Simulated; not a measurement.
## Run report: C2H4MgO, single-point calculation

System: C2H4MgO.
Method: RKS B3LYP-D4/def2-TZVPP.

The geometry comes from this level: PBE0-D4/def2-TZVP.

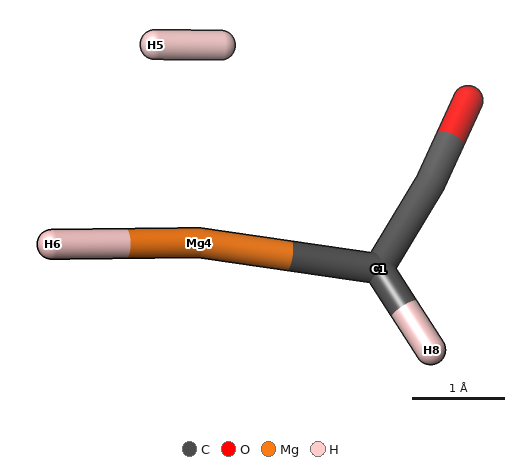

*The input geometry (stick view, seen at a tilt; atoms are numbered from 1 in the order of the input). Sticks mark near contacts.*

Bond lengths as drawn: C–C 1.30 Å, C–H 1.08 Å, C–Mg 2.05 Å, C–O 1.17 Å, H–H 0.75 Å and H–Mg 1.70 Å.

## The input
```yaml
crystal:
  periodic: [false, false, false]
  atoms:
    - {symbol: C, position_ang: [0.327935, -1.136685, 0.234965]}
    - {symbol: C, position_ang: [1.424652, -0.501180, -0.033792]}
    - {symbol: O, position_ang: [2.349905, 0.163038, -0.290432]}
    - {symbol: Mg, position_ang: [-1.419078, -0.063298, 0.172771]}
    - {symbol: H, position_ang: [-0.628714, 2.135793, -0.416255]}
    - {symbol: H, position_ang: [-2.989177, 0.578986, 0.191202]}
    - {symbol: H, position_ang: [0.061794, 1.836352, -0.419997]}
    - {symbol: H, position_ang: [0.367879, -2.191426, 0.477222]}
basis:
  gaussian: {orbitals: def2-TZVPP}
hamiltonian: {xc: {name: B3LYP}, dispersion: d4}
```

Run as:
```bash
dft run in.yaml --threads 2 --pin off --events-out ev --progress --plain --max-ram 4352MiB
```

## Output
```
Functional definition: B3LYP
  name "B3LYP"
  cite "Stephens, Devlin, Chabalowski & Frisch, J. Phys. Chem. 98, 11623 (1994) doi:10.1021/j100096a001"
  cite "Becke, Phys. Rev. A 38, 3098 (1988) doi:10.1103/PhysRevA.38.3098"
  cite "Lee, Yang & Parr, Phys. Rev. B 37, 785 (1988) doi:10.1103/PhysRevB.37.785"
  cite "Vosko, Wilk & Nusair, Can. J. Phys. 58, 1200 (1980) doi:10.1139/p80-159"
  parameter a0 = 0.2
  parameter ax = 0.72
  parameter ac = 0.81
  exchange = (1 - a0 - ax)*slater_x + ax*b88_x + a0*exact_x
  correlation = (1 - ac)*vwn_rpa_c + ac*lyp_c
1035 factors; their error is unknown
mean field evaluation 1: about -9623.7132 eV, gradient 6.0e1 eV
mean field evaluation 2: about -9614.0275 eV, gradient 8.1e1 eV
mean field evaluation 4: about -9631.1083 eV, gradient 1.3e1 eV
mean field evaluation 8: about -9631.4701 eV, gradient 2.2e-1 eV
mean field evaluation 16: about -9631.4955 eV, gradient 4.8e-5 eV
mean field -9631.49553081 eV, -353.9509322952 hartree, gradient 4.8e-5 eV, S^2 0.000000; 0 other end points of the search recorded, 0 dependent functions left out
reference -9631.49580633 eV, -353.9509424203 hartree; 18, 18 occupied and 163, 163 virtual orbitals, 1035 factors
Total energy: -9631.70229732 eV, -353.9585308242 hartree
```

## Key numbers

```json
{"quantity": "outcome", "value": "converged"}
{"quantity": "total energy", "value": "−9631.7023 eV"}
{"quantity": "mean-field energy", "value": "−9631.4958 eV"}
{"quantity": "dispersion energy", "value": "−0.2065 eV"}
{"quantity": "SCF solution under orbital rotations", "value": "stable"}
{"quantity": "hardware", "value": "2 threads of Arm Neoverse V1, 95 GiB of memory available, shared host"}
{"quantity": "wall time", "value": "3 s (CPU time 5.8 s)"}
{"quantity": "peak memory", "value": "0.36 GiB"}
```
